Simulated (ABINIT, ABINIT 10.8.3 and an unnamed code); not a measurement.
## B2O3 (Cmc2_1): Bethe-Salpeter spectra with ABINIT

Wanted: excitons and ε₂ of B2O3 (Cmc2_1), with cost.

Main program and level: ABINIT 10.8.3 and the unnamed code; LDA and many-body steps on it, plane waves.

### 1. Starting point

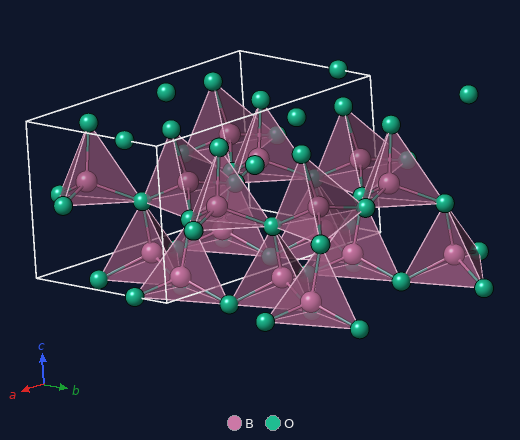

The starting structure, seen slightly off an axis (boron pink, oxygen teal). 1×2×1 cells are drawn. This picture shows the conventional cell, with its axes. Bonds to atoms that aren't drawn are left out. Some periodic images of atoms are drawn too.

The cell and positions are those that the Materials Project relaxed with its own functionals (PBE, PBE+U or r2SCAN), kept fixed.

### 2. Empty states on the mesh, 3×3×2 mesh, 66 bands

This step: ABINIT 10.8.3; DFT, LDA, plane waves, norm-conserving pseudopotentials.

The sums over transitions need many empty states on a uniform mesh; this step solves for them.

Input file run.abi:

```
acell 3*1.0 Angstrom
rprim 
  3.908652957500 -2.309224812200 0.000000000000
  3.908652957500 2.309224812200 0.000000000000
  0.000000000000 0.000000000000 4.133428500000
ntypat 2
znucl 5 8
natom 10
typat 1 1 1 1 2 2 2 2 2 2
xred 
  0.324448730000 0.005559930000 0.432205470000
  0.675551270000 0.994440070000 0.932205470000
  0.005559930000 0.324448730000 0.932205470000
  0.994440070000 0.675551270000 0.432205470000
  0.245118930000 0.754881070000 0.499814370000
  0.754881070000 0.245118930000 0.999814370000
  0.660523020000 0.921122190000 0.581586350000
  0.339476980000 0.078877810000 0.081586350000
  0.921122190000 0.660523020000 0.081586350000
  0.078877810000 0.339476980000 0.581586350000
pp_dirpath "pseudos"
pseudos "B.upf, O.upf"
ecut 36
ngkpt 3 3 2
nshiftk 1
shiftk 0 0 0
kptopt 1
chksymbreak 0
iscf -2
irdden 1
istwfk *1
nband 66
nbdbuf 6
tolwfr 1e-09
nstep 60
prtvol 0
indata_prefix "in"
outdata_prefix "out"
tmpdata_prefix "tmp"
```

Run with:

```
$ OMP_NUM_THREADS=1 mpirun -n 4 abinit run.abi > log
```

Numbers of over 12 decimals in the logs are rounded to 6 here.

The program printed:

```text
.Version 10.8.3 of ABINIT. v10.8.2 released Aug 2026.

 Symmetries : space group Cm c 2_1 (# 36); Bravais oC (1-face-center ortho.)
[... echo of the input left out ...]
== DATASET  1 ==================================================================
-   mpi_nproc: 4, omp_nthreads: 1 (-1 if OMP is not activated)

--- !DatasetInfo
iteration_state: {dtset: 1, }
dimensions: {natom: 10, nkpt: 8, mband: 66, nsppol: 1, nspinor: 1, nspden: 1, mpw: 5220, }
cutoff_energies: {ecut:  36.0, pawecutdg:  -1.0, }
[...]
0.91259    0.92901    0.94617    0.98311    1.02779    1.06827    1.09690    1.15762
   1.16423    1.17184    1.17757    1.17861    1.21907    1.24049    1.27205    1.28708
   1.33773    1.36023
 prteigrs : prtvol=0 or 1, do not print more k-points.

== END DATASET(S) ==============================================================
================================================================================

 -outvars: echo values of variables after computation  --------
            nband          66
             nkpt           8
          spgroup          36
 [... the other variables as echoed above ...]

 Calculation completed.
```

Wall time 15 s (4 MPI ranks of Arm Neoverse V2, shared host); peak memory 0.34 GiB.

This step gave:

| Property | Result |
| --- | --- |
| gap | 8.480 eV |
| k of the valence top | 0, 0, 0.5 |
| k of the conduction bottom | 0, 0, 0 |
| least direct gap | 8.726 eV |
| k points computed | 8 |
| lowest point of the top converged band, above the valence top | 29.24 eV |

On this mesh the gap is 8.480 eV.

The density comes from a self-consistent run that is not shown.

### 3. Screening, 3×3×2 mesh, 60 bands, screening to 98 eV

The RPA dielectric matrix is built and inverted for each q.

This step: RPA screening on LDA, plane waves, norm-conserving pseudopotentials.

Edit run.abi of step 2 so:

```diff
@@ -28,10 +28,11 @@
 chksymbreak 0
-iscf -2
-irdden 1
 istwfk *1
-nband 66
-nbdbuf 6
-tolwfr 1e-09
-nstep 60
-prtvol 0
+occopt 1
+irdwfk 1
+optdriver 3
+nband 60
+ecuteps 3.6
+inclvkb 2
+awtr 1
+symchi 1
 indata_prefix "in"
```

The program printed:

```text
.Version 10.8.3 of ABINIT. v10.8.2 released Aug 2026.

 Symmetries : space group Cm c 2_1 (# 36); Bravais oC (1-face-center ortho.)
[... echo of the input left out ...]
== DATASET  1 ==================================================================
-   mpi_nproc: 4, omp_nthreads: 1 (-1 if OMP is not activated)

--- !DatasetInfo
iteration_state: {dtset: 1, }
dimensions: {natom: 10, nkpt: 8, mband: 60, nsppol: 1, nspinor: 1, nspden: 1, mpw: 5220, }
cutoff_energies: {ecut:  36.0, pawecutdg:  -1.0, }
[...]
--------------------------------------------------------------------------------
[... chi0 elements left out ...]
 For q-point:  0.000010 0.000020 0.000030
  dielectric constant =   2.9091
  dielectric constant without local fields =   3.0176

  Average fulfillment of the sum rule on Im[epsilon] for q-point    1 :     30.15  [%]
[... wings left out ...]
  q-point number  2        q = ( 0.333333, 0.000000, 0.000000) [r.l.u.]
--------------------------------------------------------------------------------
[... chi0 elements left out ...]
  Average fulfillment of the sum rule on Im[epsilon] for q-point    2 :     43.89  [%]

 [... 6 further q-points ...]
```

Elapsed: 18 s, on 4 MPI ranks; peak memory 1.2 GiB; 73 s of CPU time.

This step gave:

| Item | Value |
| --- | --- |
| ε∞ with local fields, on this mesh, along the program's q direction | 2.909 |
| the same without local fields | 3.018 |
| plasma frequency | 29.78 eV |
| plane waves in the screening matrix | 163 |

Local fields lower ε∞ by 4 %. On a Γ-centred mesh this coarse the value itself is usually too large, while a short band sum pulls it down.

### 4. Self-energy, 3×3×2 mesh, 60 bands, screening to 98 eV

The self-energy is evaluated for the states that the input lists, and the levels follow from it, in one-shot runs by the linearised quasiparticle equation.

This step: G0W0 on LDA, plane waves, norm-conserving pseudopotentials.

Edit run.abi of step 3 so:

```diff
@@ -31,8 +31,17 @@
 irdwfk 1
-optdriver 3
+optdriver 4
 nband 60
+gwcalctyp 0
+ecutsigx 36
+symsigma 1
+nkptgw 2
+kptgw 
+  0.0000000000 0.0000000000 0.5000000000
+  0.0000000000 0.0000000000 0.0000000000
+bdgw 
+  23 26
+  23 26
 ecuteps 3.6
-inclvkb 2
-awtr 1
-symchi 1
+irdscr 1
+ppmodel 1
 indata_prefix "in"
```

The program printed:

```text
.Version 10.8.3 of ABINIT. v10.8.2 released Aug 2026.

 Symmetries : space group Cm c 2_1 (# 36); Bravais oC (1-face-center ortho.)
[... echo of the input left out ...]
== DATASET  1 ==================================================================
-   mpi_nproc: 4, omp_nthreads: 1 (-1 if OMP is not activated)

--- !DatasetInfo
iteration_state: {dtset: 1, }
dimensions: {natom: 10, nkpt: 8, mband: 60, nsppol: 1, nspinor: 1, nspden: 1, mpw: 5220, }
cutoff_energies: {ecut:  36.0, pawecutdg:  -1.0, }
[...]
Band     E0 <VxcDFT>   SigX SigC(E0)      Z dSigC/dE  Sig(E)    E-E0       E
[...]
25  11.310 -12.945  -7.364  -3.192   0.872  -0.147 -10.862   2.083  13.393
       26  11.836 -13.185  -6.755  -3.219   0.868  -0.152 -10.398   2.787  14.623

== END DATASET(S) ==============================================================
================================================================================

 -outvars: echo values of variables after computation  --------
           etotal      0.0000000000E+00
            nband          60
             nkpt           8
          spgroup          36
 [... the other variables as echoed above ...]

 Calculation completed.
```

Elapsed: 3.8 s, on 4 MPI ranks; peak memory 0.69 GiB.

This step gave:

```yaml
g0w0_gap_on_the_points_computed: 11.43 eV
starting_gap_on_the_mesh: 8.480 eV
k_of_the_valence_top: 0, 0, 0.5
k_of_the_conduction_bottom: 0, 0, 0
least_direct_g0w0_gap_on_the_computed_points: 11.67 eV
```

The gap on the mesh goes from 8.48 eV to 11.43 eV, a correction of +2.95 eV.

The gap opens by 2.954 eV; the next steps shift the empty bands rigidly by 2.954 eV.

### 5. Excitons

Light makes an electron and a hole together. The Bethe-Salpeter equation adds their screened attraction and their exchange, in a window of bands around the gap.

This step: Bethe-Salpeter equation on LDA with a scissors shift, plane waves, norm-conserving pseudopotentials.

Edit run.abi of step 4 so:

```diff
@@ -31,17 +31,17 @@
 irdwfk 1
-optdriver 4
-nband 60
-gwcalctyp 0
-ecutsigx 36
-symsigma 1
-nkptgw 2
-kptgw 
-  0.0000000000 0.0000000000 0.5000000000
-  0.0000000000 0.0000000000 0.0000000000
-bdgw 
-  23 26
-  23 26
+optdriver 99
+bs_calctype 1
+mbpt_sciss 2.954 eV
+bs_loband 15
+nband 34
+bs_exchange_term 1
+bs_coulomb_term 11
+bs_coupling 0
+bs_algorithm 1
+bs_freq_mesh 0 18 0.1 eV
+zcut 0.15 eV
 ecuteps 3.6
+ecutwfn 18
+inclvkb 2
 irdscr 1
-ppmodel 1
 indata_prefix "in"
```

The program printed:

```text
.Version 10.8.3 of ABINIT. v10.8.2 released Aug 2026.

 Symmetries : space group Cm c 2_1 (# 36); Bravais oC (1-face-center ortho.)
[... echo of the input left out ...]
== DATASET  1 ==================================================================
-   mpi_nproc: 4, omp_nthreads: 1 (-1 if OMP is not activated)

--- !DatasetInfo
iteration_state: {dtset: 1, }
dimensions: {natom: 10, nkpt: 8, mband: 34, nsppol: 1, nspinor: 1, nspden: 1, mpw: 1850, }
cutoff_energies: {ecut:  18.0, pawecutdg:  -1.0, }
electrons: {nelect:   4.80000000E+01, charge:   0.00000000E+00, occopt:   1.00000000E+00, tsmear:   1.00000000E-02, }

 Exciton: Calculation of dielectric properties by solving the Bethe-Salpeter equation
 in frequency domain and reciprocal space on a transitions basis set.
 Based on a program developed by L. Reining, V. Olevano, F. Sottile,
 S. Albrecht, and G. Onida. Incorporated in ABINIT by M. Giantomassi.

.Using double precision arithmetic ; gwpc =  8

[... cell and pseudopotentials left out ...]
--------------------------------------------------------------------------------

 ==== K-mesh for the wavefunctions ====
 Number of points in the irreducible wedge :     8
[... list of points left out ...]
 Together with  4 symmetry operations and time-reversal symmetry
 yields    18 points in the full Brillouin Zone.

 ==== Q-mesh for the screening function ====
 Number of points in the irreducible wedge :     8
[... list of points left out ...]
 Together with  4 symmetry operations and time-reversal symmetry
 yields    18 points in the full Brillouin Zone.

 vcoul_init : cutoff-mode = AUXILIARY_FUNCTION
 q-points for optical limit:   1
     1)      0.000010    0.000020    0.000030
 setmesh: FFT mesh size selected  =    24x   24x   24
          total number of points  =        13824

 ==== Fundamental parameters for the solution of the Bethe-Salpeter equation: ====
 Algorithm: Direct diagonalization.
 Dimension of the v, W matrices,  npweps  = 163
 Cutoff for the wavefunctions,    npwwfn  = 1817
 Number of k-points in the IBZ,   nkibz   = 8
 Highest empty band included,     nband   = 34
 === Spin UP ===
 Number of resonant transitions          1800
 Lowest occupied state                   15
 Highest occupied state                  24
 Lowest unoccupied state                 25
 Highest unoccupied state                34
 Minimum frequency [eV]           Emin    =   0.00
 Maximum frequency [eV]           Emax    =  18.00
 Frequency step [eV]              dE      =   0.10
 Lorentzian broadening [eV]       eta     =   0.15
 RPA L0 with KS energies and KS wavefunctions
 Scissors operator energy [eV] =          2.95
 Local fields effects (v term) included
 Excitonic effects (W term) included
 Full W_GG' included
 W is read from an external SCR file
 Resonant-only calculation (Hermitian case)

 Calculating epsilon_Macro(q-->0,w), along the following directions:
 q = (  1.195921  0.000000  0.000000) [r.l.u.]
 q = (  0.000000  1.195921  0.000000) [r.l.u.]
 q = (  0.000000  0.000000  1.243167) [r.l.u.]
 q = (  1.175564  1.175564  0.000000) [r.l.u.]
 q = ( -0.694521  0.694521  0.000000) [r.l.u.]
 q = (  0.000000  0.000000  1.243167) [r.l.u.]
 Number of electrons calculated from density =   47.9395; Expected =   48.0000
 average of density, n =  0.095206
 r_s =    1.3586
 omega_plasma =   29.7637 [eV]

. Writing resonant excitonic Hamiltonian on file out_BSR; file size=   0.02 [Gb].
 Direct diagonalization of the resonant excitonic Hamiltonian, Matrix size= 1800
. Using LAPACK sequential version.
 Excitonic eigenvalues in eV up to n=   32
  10.23781  10.28346  10.32615  10.38353  10.40056  10.41116  10.59583  10.61326
  10.63355  10.64267  10.67056  10.70456  10.73989  10.79753  10.86797  10.87202
  10.91730  10.99183  10.99353  11.01558  11.04272  11.05587  11.06301  11.06612
  11.08930  11.09630  11.12884  11.16222  11.17605  11.17966  11.18172  11.19029

 First excitonic eigenvalue=   10.24 [eV]
 Last  excitonic eigenvalue=   20.81 [eV]

 GW  direct gap      11.68  0.00 [eV]
 EXC direct gap      10.24  0.00 [eV]
 EXC binding energy   1.44  0.00 [eV]

 Excitonic eigenvalues up to the GW energy gap [eV]
  1 ( 10.24  0.00)
  2 ( 10.28  0.00)
  3 ( 10.33  0.00)
  4 ( 10.38  0.00)
  5 ( 10.40  0.00)
  6 ( 10.41  0.00)
[...]
87 ( 11.66  0.00)
 88 ( 11.67  0.00)
 89 ( 11.67  0.00)

 Macroscopic dielectric function:
 omega [eV] <KS_RPA_nlf>  <GW_RPA_nlf>  <BSE>
   0.0000   2.2040   0.0000   1.9687   0.0000   2.1647   0.0000
   0.1000   2.2041   0.0003   1.9687   0.0001   2.1648   0.0002
   0.2000   2.2044   0.0005   1.9688   0.0003   2.1650   0.0005
   0.3000   2.2048   0.0008   1.9691   0.0004   2.1654   0.0007
   0.4000   2.2054   0.0010   1.9694   0.0005   2.1659   0.0009
   0.5000   2.2062   0.0013   1.9697   0.0006   2.1666   0.0011
   0.6000   2.2071   0.0015   1.9702   0.0008   2.1674   0.0014
   0.7000   2.2082   0.0018   1.9708   0.0009   2.1684   0.0016
   0.8000   2.2095   0.0021   1.9714   0.0010   2.1695   0.0018
   0.9000   2.2109   0.0023   1.9722   0.0012   2.1708   0.0021

 Writing KS-RPA macroscopic dielectric function without local fields to file: out_RPA_NLF_MDF
 Writing GW-RPA macroscopic dielectric function without local fields to file: out_GW_NLF_MDF
 Writing EXC Macroscopic dielectric function to file: out_EXC_MDF

== END DATASET(S) ==============================================================
================================================================================

 -outvars: echo values of variables after computation  --------
           etotal      0.0000000000E+00
            nband          34
             nkpt           8
          spgroup          36
 [... the other variables as echoed above ...]

 Calculation completed.
```

The job ended after 92 s (4 MPI ranks; peak memory 0.47 GiB).

This step gave:

```
direct gap of the transition levels                            : 11.68 eV
transitions in the window                                      : 1800
first strong exciton (over a fiftieth of the strongest listed) : 10.28 eV
lowest state                                                   : 10.24 eV
binding of the lowest state below the direct gap               : 1.442 eV
Coulomb term of one mesh cell                                  : 1.274 eV
```

The binding is 1.1 times the screened Coulomb term of one mesh cell (1.27 eV), so it is not shown settled.

The lowest state lies at 10.238 eV, 1.442 eV under the direct gap.

Lines within 3 meV are set at the lowest of them, and the highest group, which the list may cut short, is left out; lines within 3 meV are set at the lowest of them, and the highest group, which the list may cut short, is left out. Lines of the exciton spectrum (strongest = 100):

| position (eV) | oscillator strength, relative |
| --- | --- |
| 10.238 | 0.0 |
| 10.284 | 8.2 |
| 10.326 | 0.0 |
| 10.383 | 100 |
| 10.401 | 23 |
| 10.411 | 8.9 |
| 10.596 | 8.5 |
| 10.613 | 0.0 |
| 10.633 | 10 |
| 10.643 | 0.3 |
| 10.671 | 34 |
| 10.705 | 0.0 |
| 10.740 | 4.1 |
| 10.797 | 0.6 |

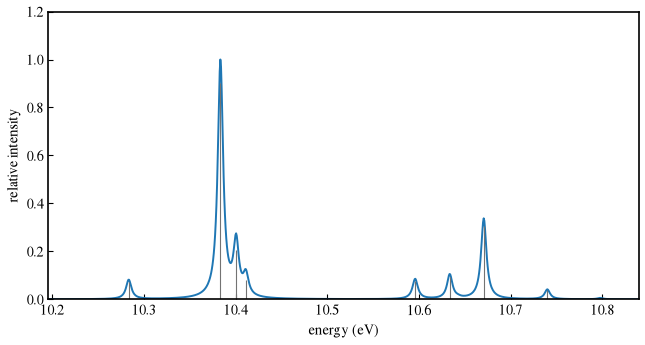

The exciton spectrum, broadened with Lorentzians of width 0.0070 eV; bars mark the lines.

The ε₂ has structure finer than the step of the table below, so its rows give means over 2 eV, whole bins alone (the curve runs from 0 to 18 eV). Peaks (eV: height): BSE 10.4: 7.43, 11.5: 4.81; no electron-hole interaction 13.0: 3.58, 14.8: 4.00, 16.2: 4.25, 17.2: 5.11; Kohn-Sham, no shift 10.0: 3.58, 11.8: 4.02, 13.2: 4.29, 14.3: 5.05.

Mean over the three Cartesian directions of q; broadening 0.15 eV; transition window only. Limits: finite bands, cutoff and mesh; coarse k mesh; exciton not shown settled in the k mesh. Table of ε₂ by photon energy; means over each step:

| photon energy (eV) | BSE | no electron-hole interaction | Kohn-Sham, no shift |
| --- | --- | --- | --- |
| 2 | 0.00499 | 0.00274 | 0.00562 |
| 4 | 0.0121 | 0.00621 | 0.0140 |
| 6 | 0.0267 | 0.0117 | 0.0337 |
| 8 | 0.0805 | 0.0233 | 0.278 |
| 10 | 2.28 | 0.0655 | 2.60 |
| 12 | 3.78 | 1.45 | 3.47 |
| 14 | 3.08 | 3.23 | 3.46 |
| 16 | 1.61 | 3.47 | 1.27 |

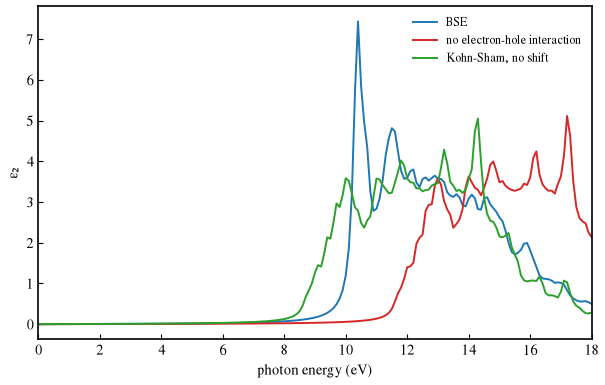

ε₂ against photon energy.

### 6. Triplet (no exchange term)

Edit run.abi of step 5 so:

```diff
@@ -34,5 +34,5 @@
 mbpt_sciss 2.954 eV
-bs_loband 15
-nband 34
-bs_exchange_term 1
+bs_loband 17
+nband 30
+bs_exchange_term 0
 bs_coulomb_term 11
@@ -40,3 +40,3 @@
 bs_algorithm 1
-bs_freq_mesh 0 18 0.1 eV
+bs_freq_mesh 0 16 0.1 eV
 zcut 0.15 eV
```

The program printed:

```text
.Version 10.8.3 of ABINIT. v10.8.2 released Aug 2026.

 Symmetries : space group Cm c 2_1 (# 36); Bravais oC (1-face-center ortho.)
[... echo of the input left out ...]
== DATASET  1 ==================================================================
-   mpi_nproc: 4, omp_nthreads: 1 (-1 if OMP is not activated)

--- !DatasetInfo
iteration_state: {dtset: 1, }
dimensions: {natom: 10, nkpt: 8, mband: 30, nsppol: 1, nspinor: 1, nspden: 1, mpw: 1850, }
cutoff_energies: {ecut:  18.0, pawecutdg:  -1.0, }
electrons: {nelect:   4.80000000E+01, charge:   0.00000000E+00, occopt:   1.00000000E+00, tsmear:   1.00000000E-02, }

 Exciton: Calculation of dielectric properties by solving the Bethe-Salpeter equation
 in frequency domain and reciprocal space on a transitions basis set.
 Based on a program developed by L. Reining, V. Olevano, F. Sottile,
 S. Albrecht, and G. Onida. Incorporated in ABINIT by M. Giantomassi.

.Using double precision arithmetic ; gwpc =  8

[... cell and pseudopotentials left out ...]
--------------------------------------------------------------------------------

 ==== K-mesh for the wavefunctions ====
 Number of points in the irreducible wedge :     8
[... list of points left out ...]
 Together with  4 symmetry operations and time-reversal symmetry
 yields    18 points in the full Brillouin Zone.

 ==== Q-mesh for the screening function ====
 Number of points in the irreducible wedge :     8
[... list of points left out ...]
 Together with  4 symmetry operations and time-reversal symmetry
 yields    18 points in the full Brillouin Zone.

 vcoul_init : cutoff-mode = AUXILIARY_FUNCTION
 q-points for optical limit:   1
     1)      0.000010    0.000020    0.000030
 setmesh: FFT mesh size selected  =    24x   24x   24
[...]
average of density, n =  0.095206
 r_s =    1.3586
 omega_plasma =   29.7637 [eV]

. Writing resonant excitonic Hamiltonian on file out_BSR; file size=   0.01 [Gb].
 Direct diagonalization of the resonant excitonic Hamiltonian, Matrix size= 864
. Using LAPACK sequential version.
 Excitonic eigenvalues in eV up to n=   32
  10.06952  10.11869  10.26471  10.29826  10.35071  10.37278  10.47699  10.54081
  10.57849  10.59128  10.61105  10.63884  10.73595  10.80674  10.81293  10.86324
  10.87433  10.87882  10.97594  10.98737  11.00296  11.02303  11.03649  11.03771
  11.04852  11.05904  11.08828  11.11951  11.15668  11.16320  11.17474  11.17597

 First excitonic eigenvalue=   10.07 [eV]
 Last  excitonic eigenvalue=   17.15 [eV]

 GW  direct gap      11.68  0.00 [eV]
 EXC direct gap      10.07  0.00 [eV]
 EXC binding energy   1.61  0.00 [eV]

 Excitonic eigenvalues up to the GW energy gap [eV]
  1 ( 10.07  0.00)
  2 ( 10.12  0.00)
  3 ( 10.26  0.00)
[...]
90 ( 11.66  0.00)
 91 ( 11.67  0.00)

 Macroscopic dielectric function:
 omega [eV] <KS_RPA_nlf>  <GW_RPA_nlf>  <BSE>
   0.0000   1.7422   0.0000   1.5860   0.0000   1.6997   0.0000
   0.1000   1.7422   0.0002   1.5861   0.0001   1.6997   0.0002
   0.2000   1.7424   0.0004   1.5862   0.0002   1.6999   0.0003
[...]
0.8000   1.7461   0.0015   1.5879   0.0007   1.7030   0.0013
   0.9000   1.7472   0.0017   1.5885   0.0008   1.7039   0.0014

 Writing KS-RPA macroscopic dielectric function without local fields to file: out_RPA_NLF_MDF
 Writing GW-RPA macroscopic dielectric function without local fields to file: out_GW_NLF_MDF
 Writing EXC Macroscopic dielectric function to file: out_EXC_MDF

== END DATASET(S) ==============================================================
================================================================================

 -outvars: echo values of variables after computation  --------
           etotal      0.0000000000E+00
            nband          30
             nkpt           8
          spgroup          36
 [... the other variables as echoed above ...]

 Calculation completed.
```

It took 22 s on 4 MPI ranks; peak memory 0.4 GiB.

The lowest triplet lies at 10.070 eV; without spin-orbit coupling triplets are dark, so no spectrum is read.

(Part 1 of 3 ends here.)

[Paths, hosts, dates, memory and timing lines, banners, echoed tables and standing remarks are left out of the program output.]

[Logs are printed without paths, hosts, clocks, repeated set-up lines and the standing remarks that a program may print on its own settings, such as how far it seeks lower states.]

[Runs of the session that timed out or met a known fault of the program may be left out.]

[Hosts, paths, dates, database ids (printed as entryN), source tags and the programs' standing remarks are cut or masked in the printed files.]

[G0W0 gaps are taken among the corrected bands and points alone; a level outside them can change the order at an edge.]

[Where the unnamed code stands beside ABINIT at settings called matched, ABINIT's density can come from a denser mesh and the files from another edition; pairs whose starting gaps differed by over 0.03 eV were left out, so agreement reads better than it is.]
